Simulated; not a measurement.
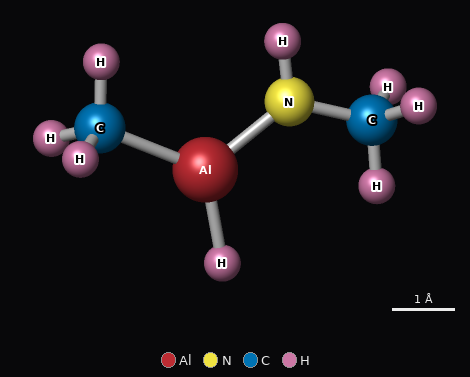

Fig. 1: The structure as given in the input (ball-and-stick view, seen at a tilt). Sticks mark near contacts.

Nudged elastic band, with input and output: C₂H₈AlN

- system: C₂H₈AlN
- method: RKS PBE0-D4/def2-SVP

Figures and captions count atoms from 1; the log counts them from 0 in places.

**Input file**
```yaml
crystal:
  periodic: [false, false, false]
  atoms:
    - {symbol: Al, position_ang: [-0.683551, 0.526603, -0.050408]}
    - {symbol: N, position_ang: [0.559520, -0.733925, -0.120698]}
    - {symbol: C, position_ang: [0.518958, -1.993246, -0.831566]}
    - {symbol: C, position_ang: [-0.364527, 2.144800, 0.990825]}
    - {symbol: H, position_ang: [-0.402444, 3.035054, 0.354517]}
    - {symbol: H, position_ang: [-2.013049, 0.238274, -0.870736]}
    - {symbol: H, position_ang: [1.428287, -0.612671, 0.378837]}
    - {symbol: H, position_ang: [-0.433477, -2.088628, -1.358964]}
    - {symbol: H, position_ang: [1.314339, -2.076725, -1.582308]}
    - {symbol: H, position_ang: [0.605117, -2.856559, -0.160396]}
    - {symbol: H, position_ang: [-1.135045, 2.278426, 1.757027]}
    - {symbol: H, position_ang: [0.605975, 2.138697, 1.493870]}
basis:
  gaussian: {orbitals: def2-SVP}
hamiltonian: {xc: pbe0, dispersion: d4}
neb:
  images: 5
  climbing: true
  max_iterations: 40
  initial_path: idpp
  final_atoms:
    - {symbol: Al, position_ang: [-1.084780, 0.353348, 0.778009]}
    - {symbol: N, position_ang: [0.646258, -0.548271, 0.233788]}
    - {symbol: C, position_ang: [0.605013, -1.267852, -1.051856]}
    - {symbol: C, position_ang: [-0.780761, 2.125478, 0.679734]}
    - {symbol: H, position_ang: [1.291954, 0.236161, 0.181869]}
    - {symbol: H, position_ang: [-2.088213, -0.848331, 1.036034]}
    - {symbol: H, position_ang: [0.994663, -1.162749, 0.963483]}
    - {symbol: H, position_ang: [0.287535, -0.571530, -1.827481]}
    - {symbol: H, position_ang: [1.576593, -1.690157, -1.316789]}
    - {symbol: H, position_ang: [-0.131226, -2.068645, -0.985534]}
    - {symbol: H, position_ang: [-1.507275, 2.902503, 0.900771]}
    - {symbol: H, position_ang: [0.190340, 2.540147, 0.407973]}
```

Hardware: 4 threads of Intel Xeon @ 2.50GHz, 180 GiB of memory available, shared host.

Launch command:
```bash
dft run in.yaml --threads 4 --pin off --events-out ev --progress --plain --max-ram 9574MiB
```

**Output**
```
Functional definition: PBE0
  name "PBE0"
  cite "Adamo & Barone, J. Chem. Phys. 110, 6158 (1999) doi:10.1063/1.478522"
  cite "Perdew, Burke & Ernzerhof, Phys. Rev. Lett. 77, 3865 (1996) doi:10.1103/PhysRevLett.77.3865"
  parent pbe
  parameter a = 0.25
  parameter kappa = 0.804
  parameter beta = 0.06672455060314922
  exchange = (1 - a)*pbe_x(kappa = kappa, mu = beta*pi^2/3) + a*exact_x
  correlation = pbe_c(beta = beta)
1095 factors; integrals over basis functions are off by at most 3.2e-4 eV
mean field evaluation 1: about -10269.5578 eV, gradient 6.6e1 eV
mean field evaluation 2: about -10255.8535 eV, gradient 9.6e1 eV
mean field evaluation 4: about -10279.7277 eV, gradient 4.6e0 eV
mean field evaluation 8: about -10279.8021 eV, gradient 7.2e-2 eV
mean field -10279.80211528 eV, -377.7757598362 hartree, gradient 3.2e-5 eV, S^2 0.000000; 0 other end points of the search recorded, 0 dependent functions left out
the calculation of the forces begins
reference -10279.80214563 eV, -377.7757609519 hartree; 20, 20 occupied and 80, 80 virtual orbitals, 1095 factors
1095 factors; integrals over basis functions are off by at most 1.2e-3 eV
mean field evaluation 16: about -10264.8761 eV, gradient 6.9e1 eV
mean field evaluation 32: about -10277.5187 eV, gradient 1.1e-5 eV
mean field -10277.51867809 eV, -377.6918450674 hartree, gradient 1.1e-5 eV, S^2 0.000000; 0 other end points of the search recorded, 0 dependent functions left out
[... from here on the field's lines of each further geometry are left out, up to the last ...]
WARN: NEB end point (image 0): max|allowed force component| = 3.769e-1 eV/Å (the criterion of neb.relax_end_points is 1.000e-2). That is over neb.f_tol: it is no minimum, so the barrier can be far off. Relax it first
WARN: NEB end point (image 6): max|allowed force component| = 3.885e-1 eV/Å (the criterion of neb.relax_end_points is 1.000e-2). That is over neb.f_tol: it is no minimum, so the barrier can be far off. Relax it first
NEB iter   1: max|band force component| = 4.381e0 eV/Å  barrier→ = 5.6932 eV  barrier← = 3.4224 eV  Δτ_max = 0.2000 Å  (187 SCF iters)
NEB iter   2: max|band force component| = 3.346e0 eV/Å  barrier→ = 4.7133 eV  barrier← = 2.4425 eV  Δτ_max = 0.2000 Å  (148 SCF iters)
NEB iter   3: max|band force component| = 1.232e1 eV/Å  barrier→ = 4.1195 eV  barrier← = 1.8487 eV  Δτ_max = 0.1004 Å  (147 SCF iters)
NEB iter   4: max|band force component| = 3.126e0 eV/Å  barrier→ = 3.7804 eV  barrier← = 1.5095 eV  Δτ_max = 0.2000 Å  (133 SCF iters)
NEB iter   5: max|band force component| = 2.225e0 eV/Å  barrier→ = 3.2137 eV  barrier← = 0.9428 eV  Δτ_max = 0.1993 Å  (134 SCF iters)
NEB iter   6: max|band force component| = 4.100e0 eV/Å  barrier→ = 2.9840 eV  barrier← = 0.7132 eV  Δτ_max = 0.0993 Å  (135 SCF iters)
NEB iter   7: max|band force component| = 9.379e-1 eV/Å  barrier→ = 2.6923 eV  barrier← = 0.4215 eV  Δτ_max = 0.1985 Å  (134 SCF iters)
NEB iter   8: max|band force component| = 1.517e0 eV/Å  barrier→ = 2.5726 eV  barrier← = 0.3018 eV  Δτ_max = 0.0985 Å  (131 SCF iters)
NEB iter   9: max|band force component| = 2.669e-1 eV/Å  barrier→ = 2.4435 eV  barrier← = 0.1726 eV  CI = image 4  Δτ_max = 0.1988 Å  (130 SCF iters)
NEB iter  10: max|band force component| = 4.427e-1 eV/Å  barrier→ = 2.5879 eV  barrier← = 0.3171 eV  CI = image 4  Δτ_max = 0.1000 Å  (131 SCF iters)
NEB iter  11: max|band force component| = 5.056e-1 eV/Å  barrier→ = 2.6489 eV  barrier← = 0.3781 eV  CI = image 4  Δτ_max = 0.0999 Å  (129 SCF iters)
NEB iter  12: max|band force component| = 6.736e-1 eV/Å  barrier→ = 2.6727 eV  barrier← = 0.4018 eV  CI = image 4  Δτ_max = 0.1968 Å  (125 SCF iters)
NEB iter  13: max|band force component| = 7.934e-1 eV/Å  barrier→ = 2.7076 eV  barrier← = 0.4368 eV  CI = image 4  Δτ_max = 0.2000 Å  (129 SCF iters)
NEB iter  14: max|band force component| = 6.641e-1 eV/Å  barrier→ = 2.7857 eV  barrier← = 0.5149 eV  CI = image 4  Δτ_max = 0.1999 Å  (133 SCF iters)
NEB iter  15: max|band force component| = 8.822e-1 eV/Å  barrier→ = 2.9254 eV  barrier← = 0.6545 eV  CI = image 4  Δτ_max = 0.2000 Å  (136 SCF iters)
NEB iter  16: max|band force component| = 5.613e-1 eV/Å  barrier→ = 2.9968 eV  barrier← = 0.7260 eV  CI = image 4  Δτ_max = 0.1986 Å  (135 SCF iters)
NEB iter  17: max|band force component| = 9.476e-1 eV/Å  barrier→ = 3.0059 eV  barrier← = 0.7351 eV  CI = image 4  Δτ_max = 0.1000 Å  (136 SCF iters)
NEB iter  18: max|band force component| = 3.935e-1 eV/Å  barrier→ = 2.9946 eV  barrier← = 0.7238 eV  CI = image 4  Δτ_max = 0.1993 Å  (125 SCF iters)
NEB iter  19: max|band force component| = 2.821e-1 eV/Å  barrier→ = 2.9825 eV  barrier← = 0.7117 eV  CI = image 4  Δτ_max = 0.1979 Å  (130 SCF iters)
NEB iter  20: max|band force component| = 2.077e-1 eV/Å  barrier→ = 2.9520 eV  barrier← = 0.6812 eV  CI = image 4  Δτ_max = 0.1981 Å  (127 SCF iters)
NEB iter  21: max|band force component| = 2.963e-1 eV/Å  barrier→ = 2.9355 eV  barrier← = 0.6647 eV  CI = image 4  Δτ_max = 0.1002 Å  (129 SCF iters)
NEB iter  22: max|band force component| = 2.135e-1 eV/Å  barrier→ = 2.9301 eV  barrier← = 0.6592 eV  CI = image 4  Δτ_max = 0.0511 Å  (126 SCF iters)
NEB iter  23: max|band force component| = 9.534e-2 eV/Å  barrier→ = 2.9276 eV  barrier← = 0.6568 eV  CI = image 4  Δτ_max = 0.1002 Å  (123 SCF iters)
NEB iter  24: max|band force component| = 1.093e-1 eV/Å  barrier→ = 2.9271 eV  barrier← = 0.6563 eV  CI = image 4  Δτ_max = 0.0501 Å  (127 SCF iters)
NEB iter  25: max|band force component| = 8.926e-2 eV/Å  barrier→ = 2.9268 eV  barrier← = 0.6560 eV  CI = image 4  Δτ_max = 0.0501 Å  (122 SCF iters)
NEB iter  26: max|band force component| = 7.652e-2 eV/Å  barrier→ = 2.9267 eV  barrier← = 0.6559 eV  CI = image 4  Δτ_max = 0.0501 Å  (119 SCF iters)
NEB iter  27: max|band force component| = 8.463e-2 eV/Å  barrier→ = 2.9266 eV  barrier← = 0.6558 eV  CI = image 4  Δτ_max = 0.0500 Å  (119 SCF iters)
NEB iter  28: max|band force component| = 2.012e-1 eV/Å  barrier→ = 2.9266 eV  barrier← = 0.6558 eV  CI = image 4  Δτ_max = 0.0251 Å  (117 SCF iters)
NEB iter  29: max|band force component| = 1.103e-1 eV/Å  barrier→ = 2.9266 eV  barrier← = 0.6558 eV  CI = image 4  Δτ_max = 0.0500 Å  (119 SCF iters)
NEB iter  30: max|band force component| = 3.149e-1 eV/Å  barrier→ = 2.9266 eV  barrier← = 0.6557 eV  CI = image 4  Δτ_max = 0.0252 Å  (115 SCF iters)
NEB iter  31: max|band force component| = 9.030e-2 eV/Å  barrier→ = 2.9266 eV  barrier← = 0.6557 eV  CI = image 4  Δτ_max = 0.0501 Å  (118 SCF iters)
NEB iter  32: max|band force component| = 1.870e-1 eV/Å  barrier→ = 2.9266 eV  barrier← = 0.6557 eV  CI = image 4  Δτ_max = 0.0251 Å  (115 SCF iters)
NEB iter  33: max|band force component| = 7.018e-2 eV/Å  barrier→ = 2.9266 eV  barrier← = 0.6557 eV  CI = image 4  Δτ_max = 0.0501 Å  (117 SCF iters)
NEB iter  34: max|band force component| = 5.073e-2 eV/Å  barrier→ = 2.9266 eV  barrier← = 0.6557 eV  CI = image 4  Δτ_max = 0.0501 Å  (114 SCF iters)
NEB iter  35: max|band force component| = 5.264e-2 eV/Å  barrier→ = 2.9266 eV  barrier← = 0.6557 eV  CI = image 4  Δτ_max = 0.0500 Å  (109 SCF iters)
the calculation of the forces begins
reference -10277.31334885 eV, -377.6842993571 hartree; 20, 20 occupied and 80, 80 virtual orbitals, 1097 factors
these checks for a lower state are left out or cut short: stability, starts, cluster_reference, orbital_swaps, neighbouring_geometries, increment
1095 factors; integrals over basis functions are off by at most 1.2e-3 eV
mean field -10276.94764159 eV, -377.6708598631 hartree, gradient 2.2e-6 eV, S^2 0.000000; 0 other end points of the search recorded, 0 dependent functions left out
the calculation of the forces begins
reference -10276.94767213 eV, -377.6708609856 hartree; 20, 20 occupied and 80, 80 virtual orbitals, 1095 factors
NEB iter  36: max|band force component| = 4.974e-2 eV/Å  barrier→ = 2.9266 eV  barrier← = 0.6557 eV  CI = image 4  CI's point: of a kind that is not told: the force calls were inconclusive, a negative curvature could not be distinguished from the path's own, the only one lies far off the path, or fixed occupations may fill a level only in part  Δτ_max = 0.0000 Å  (1023 SCF iters)
```

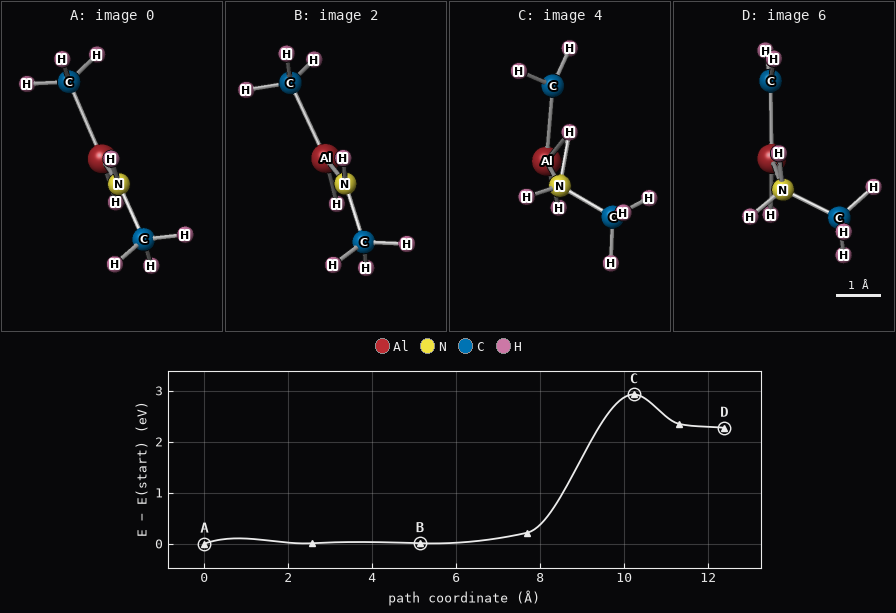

Fig. 2: Images of the last band (counted from 0; ball-and-stick, seen at an oblique angle) above the energy along the path; the line is a cubic interpolation that uses the forces. The highest image is number 4, 2.927 eV above the start and 0.656 eV above the end (the climbing image); the end lies 2.271 eV above the start. The path is 12.38 Å long. The band converged in 36 iterations. The end points carry forces over 0.1 eV/Å, so they aren't fully relaxed minima and the barriers are approximate.

```
Total energy: -10277.03426899 eV, -377.6740433613 hartree
Atom 0 at    -1.000895    -0.213583     1.079965 Å, force     0.000048    -0.000031     0.000005 eV/Å
Atom 1 at     0.651476    -0.445384     0.044780 Å, force    -0.000003    -0.000003    -0.000032 eV/Å
Atom 2 at     0.586111    -0.907525    -1.332165 Å, force     0.000002    -0.000020    -0.000021 eV/Å
Atom 3 at    -0.619071     1.606513     1.064015 Å, force    -0.000052     0.000017    -0.000067 eV/Å
Atom 4 at     0.317218     0.775628     0.132073 Å, force    -0.000058     0.000077     0.000052 eV/Å
Atom 5 at    -2.060854    -1.393973     1.005063 Å, force     0.000003    -0.000013     0.000015 eV/Å
Atom 6 at     1.531099    -0.710209     0.487116 Å, force    -0.000012    -0.000015     0.000033 eV/Å
Atom 7 at    -0.286510    -0.447060    -1.826936 Å, force     0.000004    -0.000000    -0.000001 eV/Å
Atom 8 at     1.479285    -0.613566    -1.908377 Å, force     0.000001     0.000002     0.000007 eV/Å
Atom 9 at     0.467249    -2.000905    -1.412859 Å, force     0.000002    -0.000000    -0.000008 eV/Å
Atom 10 at    -1.355684     2.422189     1.064023 Å, force     0.000038     0.000019    -0.000002 eV/Å
Atom 11 at     0.290679     1.927975     1.603300 Å, force     0.000027    -0.000033     0.000019 eV/Å
Dipole moment:     0.409473    -0.480769    -0.198046 e Å
```

**The last band as extended XYZ (Å, eV, eV/Å)**
```
12
Properties=species:S:1:pos:R:3:forces:R:3 image=0 energy=-10279.96081
Al   -0.6836    0.5266   -0.0504   -0.1064   0.1150   0.0081
N     0.5595   -0.7339   -0.1207   -0.1376  -0.2181  -0.1883
C     0.5190   -1.9932   -0.8316    0.0279   0.3769   0.2210
C    -0.3645    2.1448    0.9908   -0.0401  -0.2030  -0.1306
H    -0.4024    3.0351    0.3545   -0.0120   0.2322  -0.1658
H    -2.0130    0.2383   -0.8707   -0.0428  -0.0055  -0.0243
H     1.4283   -0.6127    0.3788    0.2591   0.0439   0.1536
H    -0.4335   -2.0886   -1.3590   -0.2443  -0.0584  -0.1537
H     1.3143   -2.0767   -1.5823    0.2082  -0.0611  -0.2102
H     0.6051   -2.8566   -0.1604    0.0276  -0.2598   0.1519
H    -1.1350    2.2784    1.7570   -0.2022   0.0357   0.2000
H     0.6060    2.1387    1.4939    0.2626   0.0023   0.1382
12
Properties=species:S:1:pos:R:3:forces:R:3 image=1 energy=-10279.95165
Al   -0.7526    0.3416    0.2737    0.0030   0.0084  -0.0016
N     0.6096   -0.5557   -0.4420   -0.0140  -0.0144   0.0031
C     0.5984   -1.8421   -1.0995    0.0064  -0.0025  -0.0035
C    -0.4340    2.0398    1.1898   -0.0014  -0.0155   0.0000
H     0.5574    2.4698    0.9753    0.0023  -0.0019   0.0005
H    -2.1858   -0.3358    0.1321   -0.0085   0.0093  -0.0170
H     1.5520   -0.1884   -0.3484    0.0041  -0.0018   0.0273
H    -0.4190   -2.0952   -1.4358   -0.0325  -0.0061   0.0288
H     1.2411   -1.8609   -1.9966   -0.0046   0.0218  -0.0411
H     0.9323   -2.6719   -0.4478    0.0425  -0.0094   0.0098
H    -1.1941    2.7901    0.9154    0.0074   0.0053  -0.0015
H    -0.5053    1.9088    2.2838   -0.0046   0.0067  -0.0047
12
Properties=species:S:1:pos:R:3:forces:R:3 image=2 energy=-10279.95173
Al   -0.6136    0.2065    0.4646   -0.0063   0.0007   0.0095
N     0.5691   -0.3731   -0.7369    0.0005  -0.0443   0.0213
C     0.6360   -1.7180   -1.2656   -0.0135   0.0308   0.0071
C    -0.5176    1.9479    1.3491    0.0078  -0.0098  -0.0065
H     0.2799    2.6214    0.9988    0.0018  -0.0228  -0.0352
H    -1.7570   -0.8457    0.8121    0.0003  -0.0083   0.0197
H     1.3108    0.2190   -1.0996   -0.0098  -0.0085   0.0494
H     0.5523   -1.7601   -2.3675   -0.0046   0.0336  -0.0086
H     1.5687   -2.2466   -0.9909    0.0110   0.0285  -0.0039
H    -0.1953   -2.3159   -0.8591    0.0014  -0.0214  -0.0298
H    -1.4779    2.4846    1.2658    0.0103   0.0078  -0.0127
H    -0.3554    1.7800    2.4291    0.0012   0.0136  -0.0105
12
Properties=species:S:1:pos:R:3:forces:R:3 image=3 energy=-10279.74800
Al   -0.8330    0.0252    0.6295    0.0277   0.0180  -0.0468
N     0.5780   -0.6203   -0.2474   -0.0223  -0.0175  -0.0361
C     0.6541   -1.5098   -1.3810    0.0217  -0.0353  -0.0084
C    -0.5029    1.8222    1.3091    0.0090   0.0148   0.0359
H     0.2549    2.2180    0.6117   -0.0040   0.1519   0.0581
H    -2.1906   -0.8064    0.6374   -0.0078   0.0564  -0.0459
H     1.4910   -0.2667    0.0212    0.0037   0.0465  -0.0589
H    -0.2474   -1.4170   -2.0082   -0.0216  -0.1286  -0.0041
H     1.5041   -1.2469   -2.0328   -0.0012  -0.0468  -0.0340
H     0.7623   -2.5783   -1.1168    0.0359  -0.0462   0.0075
H    -1.3878    2.4760    1.2548   -0.0022   0.0007   0.0430
H    -0.0827    1.9042    2.3224   -0.0387  -0.0140   0.0897
12
Properties=species:S:1:pos:R:3:forces:R:3 image=4 energy=-10277.03424
Al   -1.0009   -0.2136    1.0800    0.0000   0.0000   0.0000
N     0.6515   -0.4454    0.0448    0.0000   0.0000   0.0000
C     0.5861   -0.9075   -1.3322    0.0000   0.0000   0.0000
C    -0.6191    1.6065    1.0640   -0.0001   0.0000  -0.0001
H     0.3172    0.7756    0.1321   -0.0001   0.0001   0.0001
H    -2.0609   -1.3940    1.0051    0.0000   0.0000   0.0000
H     1.5311   -0.7102    0.4871    0.0000   0.0000   0.0000
H    -0.2865   -0.4471   -1.8269    0.0000   0.0000   0.0000
H     1.4793   -0.6136   -1.9084    0.0000   0.0000   0.0000
H     0.4672   -2.0009   -1.4129    0.0000   0.0000   0.0000
H    -1.3557    2.4222    1.0640    0.0000   0.0000   0.0000
H     0.2907    1.9280    1.6033    0.0000   0.0000   0.0000
12
Properties=species:S:1:pos:R:3:forces:R:3 image=5 energy=-10277.61160
Al   -1.0075   -0.1598    1.0533   -0.0167   0.0314  -0.0136
N     0.7139   -0.3655   -0.0321    0.0083   0.0075  -0.0105
C     0.6021   -0.8796   -1.4006    0.0030  -0.0065  -0.0065
C    -0.9055    1.6294    1.3134   -0.0503   0.0153   0.0436
H     0.8420    0.6529   -0.0510    0.1263  -0.0314  -0.0403
H    -1.8403   -1.5091    0.9542    0.0176   0.0074  -0.0246
H     1.5240   -0.7649    0.4439   -0.0152  -0.0337   0.0073
H    -0.2870   -0.4371   -1.8721    0.0104   0.0013  -0.0114
H     1.4856   -0.6321   -2.0091    0.0114  -0.0318  -0.0070
H     0.4709   -1.9696   -1.3825   -0.0150  -0.0050   0.0174
H    -1.6709    2.2978    1.7194   -0.0449  -0.0027   0.1245
H     0.0728    2.1377    1.2632   -0.0348   0.0483  -0.0790
12
Properties=species:S:1:pos:R:3:forces:R:3 image=6 energy=-10277.68999
Al   -0.9584   -0.1514    0.9825   -0.1061  -0.0323   0.0840
N     0.7923   -0.3808   -0.0113   -0.1874  -0.1114  -0.3339
C     0.6671   -0.7761   -1.4257    0.0735   0.1111   0.3885
C    -1.1146    1.6095    1.3253    0.0281  -0.2806  -0.0616
H     1.2069    0.5452    0.0639    0.1388   0.2105   0.0425
H    -1.5712   -1.6139    1.0395   -0.0175  -0.0560  -0.0027
H     1.4175   -1.0185    0.4724    0.1725  -0.1399   0.1583
H     0.0424   -0.0430   -1.9353   -0.1767   0.1882  -0.1659
H     1.6378   -0.8358   -1.9223    0.2598  -0.0218  -0.1534
H     0.1733   -1.7461   -1.4794   -0.1433  -0.2678  -0.0408
H    -1.9465    2.0791    1.8428   -0.2777   0.1518   0.1720
H    -0.3465    2.3318    1.0477    0.2361   0.2482  -0.0868
```

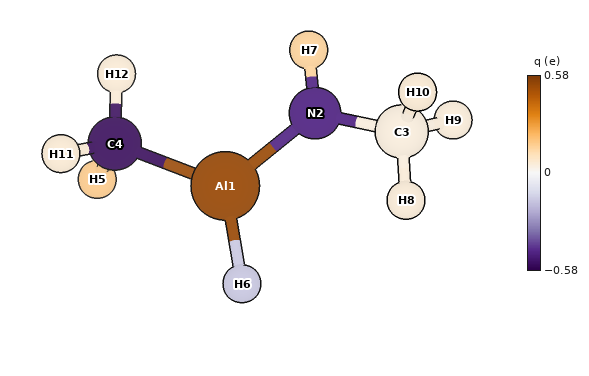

Fig. 3: Mulliken charges, as the colour of each atom (ball-and-stick view, seen at a tilt; atoms are numbered from 1 in the order of the input). By element: Al +0.52, N −0.47, C −0.55 to +0.04 and H −0.16 to +0.19 e.

**Key numbers**

```tsv
quantity	value
outcome	converged
highest image above the start	2.927 eV
highest image above the end	0.656 eV
dipole moment (one image of the band)	3.18 D
wall time	8.3 min (CPU time 29 min)
peak memory	0.48 GiB
```
